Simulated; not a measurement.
# AlN: phonon dispersion

AlN in the cubic space group Fm3̄m; a = 4.004 Å. The plot shows phonons computed with LDA by density-functional perturbation theory on 4 × 4 × 4 wavevectors (a plane-wave cutoff of 1143 eV and 8 × 8 × 8 k-points).

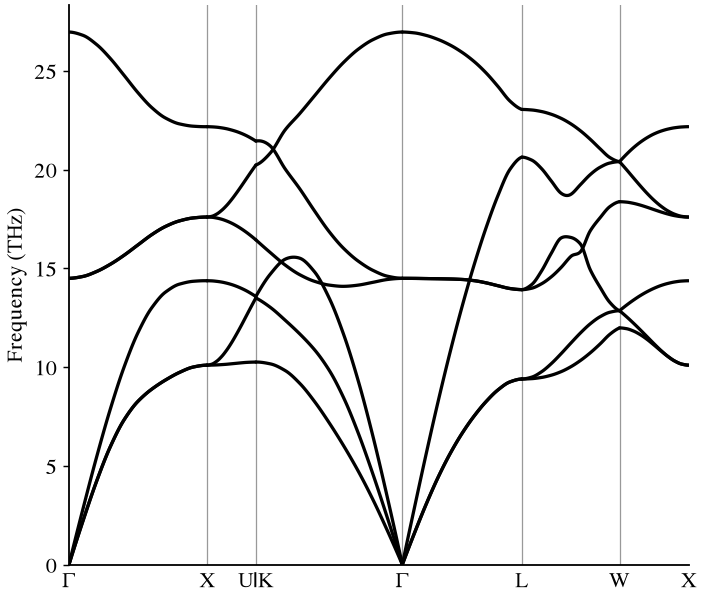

**What do the slopes of the acoustic branches at Γ tell?** The slopes of the acoustic branches next to Γ give speeds of sound towards X of 8.7 km/s for the two transverse waves and 11.1 km/s for the longitudinal one.

**How many atoms does the primitive cell hold, judging by the number of branches?** Two: there are 6 branches, three for each atom.

**Which of the acoustic branches coincide along a line from Γ?** Along Γ–X, for example, the two lowest branches coincide: they are the transverse acoustic pair, which reaches 10.10 THz at X.

**What is the highest frequency on the path, in THz and in meV?** 26.96 THz, which is 111.5 meV.

The LO–TO splitting is included. It puts the highest mode at Γ, approached from X, at 26.96 THz; without it all modes there would lie at 14.49 THz or below.

This is not the usual form of AlN, which has the space group P6₃mc.

Measured cost: 2.4 min on 2 threads of Arm Neoverse N1, shared host (DFPT phonons, LDA, AlN, 2 atoms, k-mesh 8×8×8, cutoff 1142.9 eV, q-mesh 4×4×4).
